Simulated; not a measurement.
## Fe_Al in Al2O3 (R-3c), charge −1

Wanted: the geometry of Fe_Al at charge −1 in Al2O3 (R-3c), and the states that it brings. We take a cell of 80 host atoms with 1 Al taken out and 1 Fe put in.

Program: an electronic-structure code. Level of theory: plane-wave PAW DFT, PBEsol; relaxation and single points of a defect supercell at fixed charge in a uniform background. Results are calculated unless marked as measured.

## Step 1: The starting structure

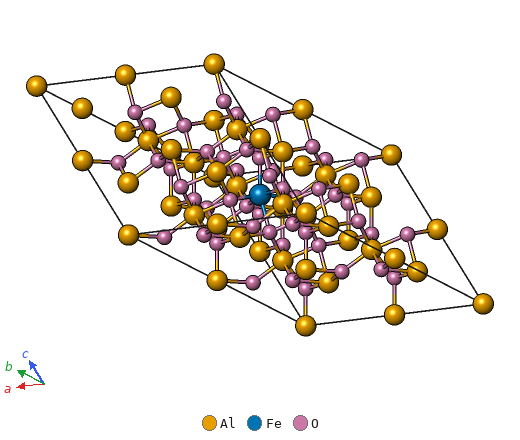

The cell as given, from a free direction (aluminium orange, iron blue, oxygen pink). Bonds to atoms that aren't drawn are left out. Some periodic images of atoms are drawn too.

The cell holds 80 atoms: 31 Al, 1 Fe and 48 O. Cell: a = 10.278 Å, b = 10.278 Å, c = 10.278 Å, α = 55.3°, β = 55.3°, γ = 55.3°. It derives from Al2O3 (space group R-3c). Nearest the centre at fractional (0.426, 0.426, 0.426): Fe2 at 0.00 Å, O49 at 1.86 Å, O20 at 1.86 Å, O26 at 1.86 Å, O47 at 1.97 Å, O25 at 1.97 Å, O18 at 1.97 Å, Al1 at 2.66 Å. The cell carries charge −1.

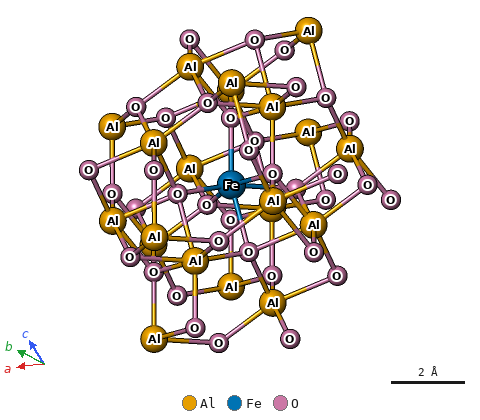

The atoms within 5 Å of the centre.

Screening for the image-charge correction: ε∞ = (3.29, 3.29, 3.26), ε0 = (9.66, 9.66, 11.75), from a response run on this crystal (DFPT, PBEsol) at that run's own cell.

The cell's shortest repeat is 9.5 Å.

Spin is on, and the cell's moment is fixed at 2 μB.

## Step 2: Relaxing the atoms, PBEsol

Random displacements of about 0.05 Å break the site symmetry at the start, so that the relaxation can reach a distorted minimum if there is one. Forces are taken at one point at (¼, ¼, ¼). The cell holds 1 electron more than the neutral one, with a uniform background that keeps it neutral on the whole. The moment is locked at 2 μB to get this spin state; other moments, where tried, are runs of their own.

File qm1_M2.relax/input.yaml:

```yaml
crystal:
  lattice:
    - [4.77330533, 2.75586912, 8.67524507]
    - [-4.77330533, 2.75586912, 8.67524507]
    - [0.0, -5.51173823, 8.67524507]
  atoms:
    - { symbol: Al, position: [0.3239766, 0.3239766, 0.3239766] }
    - { symbol: Fe, position: [0.4260234, 0.4260234, 0.4260234], spin: 2.0 }
    - { symbol: Al, position: [0.0739766, 0.0739766, 0.0739766] }
    - { symbol: Al, position: [0.1760234, 0.1760234, 0.1760234] }
    - { symbol: O, position: [0.22208415, 0.02791585, 0.375] }
    - { symbol: O, position: [0.47208415, 0.125, 0.27791585] }
    - { symbol: O, position: [0.02791585, 0.375, 0.22208415] }
    - { symbol: O, position: [0.375, 0.22208415, 0.02791585] }
    - { symbol: O, position: [0.125, 0.27791585, 0.47208415] }
    - { symbol: O, position: [0.27791585, 0.47208415, 0.125] }
    - { symbol: Al, position: [0.3239766, 0.3239766, 0.8239766] }
    - { symbol: Al, position: [0.4260234, 0.4260234, 0.9260234] }
    - { symbol: Al, position: [0.0739766, 0.0739766, 0.5739766] }
    - { symbol: Al, position: [0.1760234, 0.1760234, 0.6760234] }
    - { symbol: O, position: [0.22208415, 0.02791585, 0.875] }
    - { symbol: O, position: [0.47208415, 0.125, 0.77791585] }
    - { symbol: O, position: [0.02791585, 0.375, 0.72208415] }
    - { symbol: O, position: [0.375, 0.22208415, 0.52791585] }
    - { symbol: O, position: [0.125, 0.27791585, 0.97208415] }
    - { symbol: O, position: [0.27791585, 0.47208415, 0.625] }
    - { symbol: Al, position: [0.3239766, 0.8239766, 0.3239766] }
    - { symbol: Al, position: [0.4260234, 0.9260234, 0.4260234] }
    - { symbol: Al, position: [0.0739766, 0.5739766, 0.0739766] }
    - { symbol: Al, position: [0.1760234, 0.6760234, 0.1760234] }
    - { symbol: O, position: [0.22208415, 0.52791585, 0.375] }
    - { symbol: O, position: [0.47208415, 0.625, 0.27791585] }
    - { symbol: O, position: [0.02791585, 0.875, 0.22208415] }
    - { symbol: O, position: [0.375, 0.72208415, 0.02791585] }
    - { symbol: O, position: [0.125, 0.77791585, 0.47208415] }
    - { symbol: O, position: [0.27791585, 0.97208415, 0.125] }
    - { symbol: Al, position: [0.3239766, 0.8239766, 0.8239766] }
    - { symbol: Al, position: [0.4260234, 0.9260234, 0.9260234] }
    - { symbol: Al, position: [0.0739766, 0.5739766, 0.5739766] }
    - { symbol: Al, position: [0.1760234, 0.6760234, 0.6760234] }
    - { symbol: O, position: [0.22208415, 0.52791585, 0.875] }
    - { symbol: O, position: [0.47208415, 0.625, 0.77791585] }
    - { symbol: O, position: [0.02791585, 0.875, 0.72208415] }
    - { symbol: O, position: [0.375, 0.72208415, 0.52791585] }
    - { symbol: O, position: [0.125, 0.77791585, 0.97208415] }
    - { symbol: O, position: [0.27791585, 0.97208415, 0.625] }
    - { symbol: Al, position: [0.8239766, 0.3239766, 0.3239766] }
    - { symbol: Al, position: [0.9260234, 0.4260234, 0.4260234] }
    - { symbol: Al, position: [0.5739766, 0.0739766, 0.0739766] }
    - { symbol: Al, position: [0.6760234, 0.1760234, 0.1760234] }
    - { symbol: O, position: [0.72208415, 0.02791585, 0.375] }
    - { symbol: O, position: [0.97208415, 0.125, 0.27791585] }
    - { symbol: O, position: [0.52791585, 0.375, 0.22208415] }
    - { symbol: O, position: [0.875, 0.22208415, 0.02791585] }
    - { symbol: O, position: [0.625, 0.27791585, 0.47208415] }
    - { symbol: O, position: [0.77791585, 0.47208415, 0.125] }
    - { symbol: Al, position: [0.8239766, 0.3239766, 0.8239766] }
    - { symbol: Al, position: [0.9260234, 0.4260234, 0.9260234] }
    - { symbol: Al, position: [0.5739766, 0.0739766, 0.5739766] }
    - { symbol: Al, position: [0.6760234, 0.1760234, 0.6760234] }
    - { symbol: O, position: [0.72208415, 0.02791585, 0.875] }
    - { symbol: O, position: [0.97208415, 0.125, 0.77791585] }
    - { symbol: O, position: [0.52791585, 0.375, 0.72208415] }
    - { symbol: O, position: [0.875, 0.22208415, 0.52791585] }
    - { symbol: O, position: [0.625, 0.27791585, 0.97208415] }
    - { symbol: O, position: [0.77791585, 0.47208415, 0.625] }
    - { symbol: Al, position: [0.8239766, 0.8239766, 0.3239766] }
    - { symbol: Al, position: [0.9260234, 0.9260234, 0.4260234] }
    - { symbol: Al, position: [0.5739766, 0.5739766, 0.0739766] }
    - { symbol: Al, position: [0.6760234, 0.6760234, 0.1760234] }
    - { symbol: O, position: [0.72208415, 0.52791585, 0.375] }
    - { symbol: O, position: [0.97208415, 0.625, 0.27791585] }
    - { symbol: O, position: [0.52791585, 0.875, 0.22208415] }
    - { symbol: O, position: [0.875, 0.72208415, 0.02791585] }
    - { symbol: O, position: [0.625, 0.77791585, 0.47208415] }
    - { symbol: O, position: [0.77791585, 0.97208415, 0.125] }
    - { symbol: Al, position: [0.8239766, 0.8239766, 0.8239766] }
    - { symbol: Al, position: [0.9260234, 0.9260234, 0.9260234] }
    - { symbol: Al, position: [0.5739766, 0.5739766, 0.5739766] }
    - { symbol: Al, position: [0.6760234, 0.6760234, 0.6760234] }
    - { symbol: O, position: [0.72208415, 0.52791585, 0.875] }
    - { symbol: O, position: [0.97208415, 0.625, 0.77791585] }
    - { symbol: O, position: [0.52791585, 0.875, 0.72208415] }
    - { symbol: O, position: [0.875, 0.72208415, 0.52791585] }
    - { symbol: O, position: [0.625, 0.77791585, 0.97208415] }
    - { symbol: O, position: [0.77791585, 0.97208415, 0.625] }
  host:
    repeats: [2, 2, 2]
    atoms:
      - { symbol: Al, position: [0.6479532, 0.6479532, 0.6479532] }
      - { symbol: Al, position: [0.8520468, 0.8520468, 0.8520468] }
      # ... 8 more atoms of the perfect host
total_charge: -1
basis:
  ecutwfc: 420
  xc_grid: 2
hamiltonian:
  xc: pbesol
  pseudopotentials: { kind: paw, paw: { folder: soft_1 }, xc_functional: pbe }
kpoints:
  mp_grid: { grid: [1, 1, 1], shift: [0.25, 0.25, 0.25] }
magnetization:
  spin_polarized: true
  initial_magnetization: 2
  spin_locking: { lock_magnetization: hard }
scf:
  occupations: { method: fixed }
  max_iter: 80
output:
  forces: true
  charged_corrections:
    epsilon: [3.29, 3.29, 3.26]
    static_epsilon: [9.66, 9.66, 11.75]
    defect_position: [0.426023, 0.426023, 0.426023]
relax:
  f_tol: 0.02
  max_steps: 80
  random_displacement: { amplitude: 0.05, seed: 7248 }
checkpoint:
  write: "../qm1_M2.relax.run"
  compress: false
  write_wavefunctions: true
  write_every: 100000
```

On the command line:

```bash
$ dft run input.yaml --threads 4 --pin off --max-ram 15073MiB --backend cpu --events-out ev --progress --plain --runs-dir out
```

Numbers of over 12 decimals in the logs are rounded to 6 here.

Log:

```text
[... repeated set-up lines and file paths are left out, and long positions are rounded to six places ...]
Engine: dft, aarch64-unknown-linux-gnu
Pseudopotentials: kind: paw
Pseudopotential: Al, paw, valence charge 3, recommended cutoff 420 eV (normal), soft_1/Al.paw
Pseudopotential: Fe, paw, valence charge 16, recommended cutoff 420 eV (normal), soft_1/Fe.paw
Pseudopotential: O, paw, valence charge 6, recommended cutoff 420 eV (normal), soft_1/O.paw
Functional definition: PBEsol
  exchange = pbesol_x
  correlation = pbesol_c
Crystal: 80 atoms, lattice volume = 684.717 Å³
Basis set: ecut = 420 eV, 13355 PW (Γ), exchange–correlation on 144×144×144 points (8 copies of the dense FFT grid, shifted against one another)
Bands: 280, of which v1, the nominal top of the filled ones, is band 199 counted from 1 (198 counted from 0)
Symmetry: 1 space group operations
k-points: 1
Non-local potential: Al, projectors of the file, l = 0: 2, l = 1: 2, l = 2: 1
Non-local potential: Fe, projectors of the file, l = 0: 3, l = 1: 2, l = 2: 3, l = 3: 1
Non-local potential: O, projectors of the file, l = 0: 2, l = 1: 2, l = 2: 1
PAW form: soft (Blöchl's): semilocal exchange-correlation on the pseudo side does not see the compensation charge
PAW frozen core: Al, regenerated for the run's functional, and the local potential with it (the file was generated under x = pbe(κ = 0.804, μ = 0.219515), c = pbe(β = 0.066725))
PAW frozen core: Fe, regenerated for the run's functional, and the local potential with it (the file was generated under x = pbe(κ = 0.804, μ = 0.219515), c = pbe(β = 0.066725))
PAW frozen core: O, regenerated for the run's functional, and the local potential with it (the file was generated under x = pbe(κ = 0.804, μ = 0.219515), c = pbe(β = 0.066725))
PAW one-centre angular grid: Al, 110 points (default); XC on 64 Gauss nodes
PAW one-centre angular grid: Fe, 590 points (default); XC on 64 Gauss nodes
PAW one-centre angular grid: O, 110 points (default); XC on 64 Gauss nodes
Initial density: superposition of atomic densities (chi_scale 0.1, normalization cell, long waves kept (reshape's long-wave potential 0.46 eV rms))
Starting moments: Σ|m| = 2 μB on 1 of 80 sites
Initial wavefunctions: pseudopotential atomic-orbital guess
Functional: x = pbesol(κ = 0.804, μ = 0.123457), c = pbesol(β = 0.046)
SCF iter   1: F=—  HF=-47782.547266 eV  |F-HF|=—  |Δ(HF+E_count)|=         —  Δρ=1.16e-1 (↑7.47e-2 ↓1.16e-1)  dr2=3.34e2  dr2_m=4.54e0  M=2.000 μB ∫|m|=2.045 μB  β_m=0.30  ethr=3.10e-3  ⟨swp⟩=4.0  Hψ=1687  notcnv=0  defer=156
preconditioner: auto → Resta (q_TF=auto, 2.492 Å⁻¹)  ε∞=3.4  [insulator: Δε(μ)=0.030 eV  Ē_g=18.217 eV  n_scr=174 (ndim 8)  ℏωp=28.0 eV  f_vac=0.000  ε∞_Penn≈3.4]
spin=Collinear: Resta preconditioning applied to the charge; magnetization (m = ρ↑ − ρ↓) channel mixes plain (no charge-response kernel on spin).
SCF iter   2: F=—  HF=-47753.712232 eV  |F-HF|=—  |Δ(HF+E_count)|=    2.88e1  Δρ=7.98e-2 (↑6.60e-2 ↓7.98e-2)  dr2=1.51e2  dr2_m=8.58e-1  M=2.000 μB ∫|m|=3.364 μB  β_m=0.25  ethr=3.10e-3  ⟨swp⟩=7.0  Hψ=1522  notcnv=0  defer=155
SCF iter   3: F=—  HF=-47741.051433 eV  |F-HF|=—  |Δ(HF+E_count)|=    1.27e1  Δρ=2.92e-2 (↑2.84e-2 ↓2.92e-2)  dr2=2.36e1  dr2_m=4.56e-1  M=2.000 μB ∫|m|=2.119 μB  β_m=0.35  ethr=3.10e-3  ⟨swp⟩=3.5  Hψ=994  notcnv=0  defer=154
SCF iter   4: F=—  HF=-47736.369014 eV  |F-HF|=—  |Δ(HF+E_count)|=    4.68e0  Δρ=2.20e-2 (↑2.20e-2 ↓2.16e-2)  dr2=5.97e0  dr2_m=5.57e-1  M=2.000 μB ∫|m|=2.082 μB  β_m=0.34  ethr=3.10e-3  ⟨swp⟩=2.0  Hψ=881  notcnv=0  defer=156
SCF iter   5: F=—  HF=-47735.406988 eV  |F-HF|=—  |Δ(HF+E_count)|=   9.62e-1  Δρ=1.20e-2 (↑1.20e-2 ↓1.09e-2)  dr2=1.55e0  dr2_m=1.84e-1  M=2.000 μB ∫|m|=2.073 μB  β_m=0.40  ethr=1.50e-3  ⟨swp⟩=2.0  Hψ=588  notcnv=0  defer=157
SCF iter   6: F=—  HF=-47735.229353 eV  |F-HF|=—  |Δ(HF+E_count)|=   1.78e-1  Δρ=1.17e-2 (↑1.17e-2 ↓5.24e-3)  dr2=5.62e-1  dr2_m=1.82e-1  M=2.000 μB ∫|m|=2.108 μB  β_m=0.41  ethr=3.89e-4  ⟨swp⟩=2.5  Hψ=592  notcnv=0  defer=158
SCF iter   7: F=—  HF=-47735.271715 eV  |F-HF|=—  |Δ(HF+E_count)|=   4.24e-2  Δρ=1.06e-2 (↑1.06e-2 ↓6.84e-3)  dr2=5.02e-1  dr2_m=1.63e-1  M=2.000 μB ∫|m|=2.095 μB  β_m=0.35  ethr=1.41e-4  ⟨swp⟩=2.5  Hψ=783  notcnv=0  defer=158
SCF iter   8: F=—  HF=-47735.243928 eV  |F-HF|=—  |Δ(HF+E_count)|=   2.78e-2  Δρ=5.48e-3 (↑5.48e-3 ↓4.31e-3)  dr2=1.51e-1  dr2_m=6.22e-2  M=2.000 μB ∫|m|=2.086 μB  β_m=0.68  ethr=1.26e-4  ⟨swp⟩=2.5  Hψ=416  notcnv=0  defer=157
SCF iter   9: F=—  HF=-47735.289261 eV  |F-HF|=—  |Δ(HF+E_count)|=   4.53e-2  Δρ=8.87e-3 (↑8.87e-3 ↓4.56e-3)  dr2=1.57e-1  dr2_m=1.76e-1  M=2.000 μB ∫|m|=2.126 μB  β_m=0.84  ethr=3.79e-5  ⟨swp⟩=2.5  Hψ=895  notcnv=0  defer=158
SCF iter  10: F=—  HF=-47735.379875 eV  |F-HF|=—  |Δ(HF+E_count)|=   9.06e-2  Δρ=8.46e-3 (↑8.46e-3 ↓5.68e-3)  dr2=3.34e-1  dr2_m=1.36e-1  M=2.000 μB ∫|m|=2.124 μB  β_m=0.66  ethr=3.79e-5  ⟨swp⟩=2.5  Hψ=895  notcnv=0  defer=158
SCF iter  11: F=—  HF=-47735.337804 eV  |F-HF|=—  |Δ(HF+E_count)|=   4.21e-2  Δρ=4.46e-3 (↑4.46e-3 ↓2.95e-3)  dr2=6.69e-2  dr2_m=4.21e-2  M=2.000 μB ∫|m|=2.135 μB  β_m=0.74  ethr=3.79e-5  ⟨swp⟩=3.0  Hψ=812  notcnv=0  defer=158
[...]
relax step   1: F+E_penalty+E_count = -47735.34135497 eV  Δ(F+E_penalty+E_count) = +0.000e0 eV  max|allowed force component| = 3.904e0 eV/Å  Δτ_max = 0.0000 Å  (21 SCF iters, dr2 threshold 1.00e-5 eV, accepted)
[...]
relax step   2: F+E_penalty+E_count = -47737.47883094 eV  Δ(F+E_penalty+E_count) = -2.137e0 eV  max|allowed force component| = 2.105e0 eV/Å  Δτ_max = 0.0742 Å  (6 SCF iters, dr2 threshold 1.00e-4 eV, accepted)
relax step   3: F+E_penalty+E_count = -47737.95466047 eV  Δ(F+E_penalty+E_count) = -4.758e-1 eV  max|allowed force component| = 2.082e0 eV/Å  Δτ_max = 0.2000 Å  (12 SCF iters, dr2 threshold 1.00e-4 eV, accepted)
relax step   4: F+E_penalty+E_count = -47738.58141175 eV  Δ(F+E_penalty+E_count) = -6.268e-1 eV  max|allowed force component| = 4.821e-1 eV/Å  Δτ_max = 0.1580 Å  (10 SCF iters, dr2 threshold 1.00e-4 eV, accepted)
relax step   5: F+E_penalty+E_count = -47738.60810077 eV  Δ(F+E_penalty+E_count) = -2.669e-2 eV  max|allowed force component| = 8.499e-2 eV/Å  Δτ_max = 0.0330 Å  (8 SCF iters, dr2 threshold 1.45e-5 eV, accepted)
relax step   6: F+E_penalty+E_count = -47738.61142028 eV  Δ(F+E_penalty+E_count) = -3.320e-3 eV  max|allowed force component| = 2.911e-2 eV/Å  Δτ_max = 0.0047 Å  (9 SCF iters, dr2 threshold 4.51e-7 eV, accepted)
[...]
relax step   7: F+E_penalty+E_count = -47738.61214140 eV  Δ(F+E_penalty+E_count) = -7.211e-4 eV  max|allowed force component| = 1.466e-2 eV/Å  Δτ_max = 0.0029 Å  (7 SCF iters, accepted)
NSCF: frozen V_eff on 1 k-points
the band table was solved once a step of the walk had ended and its energy, with any forces and stress, was formed, with the checks that follow a solve (2854 applications of the Hamiltonian). They found nothing against the state; [...]
SCF converged after 7 iterations
Stability checked in part: among states of this total moment the steps that led to this state did not find it unstable. No probe was made; neither looks for a lower state of another moment (fixed_total_moment; see scf.lower_state_search)
Magnetization: 2.0000 μB (200.0000 up, 198.0000 down)
Absolute magnetization: 2.1349 μB (∫|ρ↑−ρ↓|, with the PAW one-centre terms)
Spin contamination: 0.0100 ħ² per cell (⟨S²⟩ above its minimum at these occupations)
Per-site moments (μB) at R_I (Å): [(-0.000175702, 0.776630), (1.645373, 0.807235), (2.120678465003071e-5, 0.766384), [... 77 left out ...]
Free energy (F): -47738.612141 eV
Harris-Foulkes:  -47738.612141 eV  (|F-HF|=8.67e-9)
Internal energy: -47738.612141 eV  (E = F + TS)
E sigma→0 (E₀):  -47738.612141 eV
Fermi energy:    11.641109 (↑ 11.500361, ↓ 11.641109) eV
--- Per-component energies (eV) ---
  E_band       = 167.222464
  E_kinetic    = 9412.319533
  E_local      = -19460.972826  (includes V_loc(G=0)·N_el)
  E_nonlocal   = 3123.025536
  E_hartree    = 7590.803324
  E_xc         = -4759.024250
  E_vxc        = -5535.148227  (∫ρ·V_xc dr)
  E_paw        = -23078.802483  (= ΣΔE_a)
  E_vpaw       = -2553.643443  (= ΣTr[D̂ρ^β])
  E_aug_tail   = 0.036951  (compensation charges beyond the density's cutoff)
  E_ewald      = -20568.464259
  E_core_change = 2.466333  (= ΣΔE_core)
  E_smearing   = -0.000000  (= −TS)
  E_closure    = 0.000000  (closes the sum)
  E_deformation_potential = -18.667959  (in the stress; not in F)
  Σ components = -47738.612141   (vs F -47738.612141, Δ=0.00e0)
--- Forces (eV/Å), atoms counted from 1 ---
  atom   1  Al    -0.00325879    -0.00801412    -0.00034718
  atom   2  Fe    -0.00371699     0.01465601    -0.00532811
  [... 15 atoms left out ...]
  atom  18  O     -0.00543406     0.00136053     0.00582438
  [... 1 atom left out ...]
  atom  20  O      0.00883233     0.00535501     0.00007461
  [... 4 atoms left out ...]
  atom  25  O     -0.00015656    -0.00119481     0.00004747
  atom  26  O      0.00560043    -0.01303193    -0.00315550
  [... 20 atoms left out ...]
  atom  47  O      0.00062466    -0.00334616     0.01042694
  [... 1 atom left out ...]
  atom  49  O     -0.00109055    -0.00054007     0.00149294
  [... 3 atoms left out ...]
  atom  53  Al     0.00229006    -0.00425420     0.00769323
  [... 9 atoms left out ...]
  atom  63  Al     0.00069739     0.00519121    -0.00266444
  [... 17 atoms left out ...]
  max |Σ_I F_I| component: 1.49e-5 eV/Å
--- Charged-cell corrections in eV (Makov–Payne, q = -1.000 e, ε = [9.660, 9.660, 11.750]) ---
  F (periodic)     = -47738.612141  (uncorrected; the corrections below are reported, never added to it)
  E_corr1          = +0.228800  (monopole, q²α_M/2ε̄L, of the cell on which ε is isotropic)
  F Makov-Payne    = -47738.383342  (F + E_corr1; no measured alignment; for a localised charge, not one spread in a band: unchecked)
  no potential alignment in this run, which stands beside a crystal: run the host's input off dft write-host-input, and read the two finished runs by dft place-levels (neither reads a slab, a wire or a sheet, whose cell leaves a vacuum)
--- Band table (eV) ---
  k-point 0 ↑: bands = ["-75.9213", "-42.5005", "-42.4877", "-41.5304", [... 272 left out ...] "20.6011", "20.7586", "20.7844", "20.8105"]
  k-point 0 ↓: bands = ["-73.8506", "-40.7384", "-39.8819", "-39.8304", [... 272 left out ...] "20.6297", "20.7619", "20.7943", "20.8166"]
--- Relaxed structure (7 steps of the walk, 7 accepted, 0 SCFs on fresh bases) ---
  F+E_penalty+E_count = -47738.61214140 eV   max|allowed force component| = 1.466e-2 eV/Å
  atoms:
    - { symbol: Al, position: [0.324732, 0.327602, 0.324802] }
    - { symbol: Fe, position: [0.427844, 0.422529, 0.426538] }
    [... 15 atoms left out ...]
    - { symbol: O, position: [0.374047, 0.217686, 0.530395] }
    [... 1 atom left out ...]
    - { symbol: O, position: [0.264460, 0.476715, 0.636976] }
    [... 4 atoms left out ...]
    - { symbol: O, position: [0.210044, 0.531992, 0.372530] }
    - { symbol: O, position: [0.474544, 0.632651, 0.271179] }
    [... 20 atoms left out ...]
    - { symbol: O, position: [0.528882, 0.375044, 0.210149] }
    [... 1 atom left out ...]
    - { symbol: O, position: [0.640395, 0.264584, 0.474111] }
    [... 3 atoms left out ...]
    - { symbol: Al, position: [0.573248, 0.078607, 0.572049] }
    [... 9 atoms left out ...]
    - { symbol: Al, position: [0.570641, 0.572577, 0.079375] }
    [... 17 atoms left out ...]
```

Elapsed: 2.9 min, on 4 threads of Arm Neoverse V1, shared host; peak memory 2.4 GiB; 11 min of CPU time.

(Continued in part 2 of 2.)

[Logs are printed without paths, hosts, clocks, repeated set-up lines and the standing remarks that a program may print on its own settings, such as how far it seeks lower states.]

[Hosts, paths, dates, database ids (printed as entryN), source tags and the programs' standing remarks are cut or masked in the printed files.]

[A defect's name tells the site on which it was built; relaxed atoms can leave that site.]

[For some hosts the program warned that the k-mesh of the response run may be too coarse for force constants and the static dielectric constant; such warnings are not shown here.]
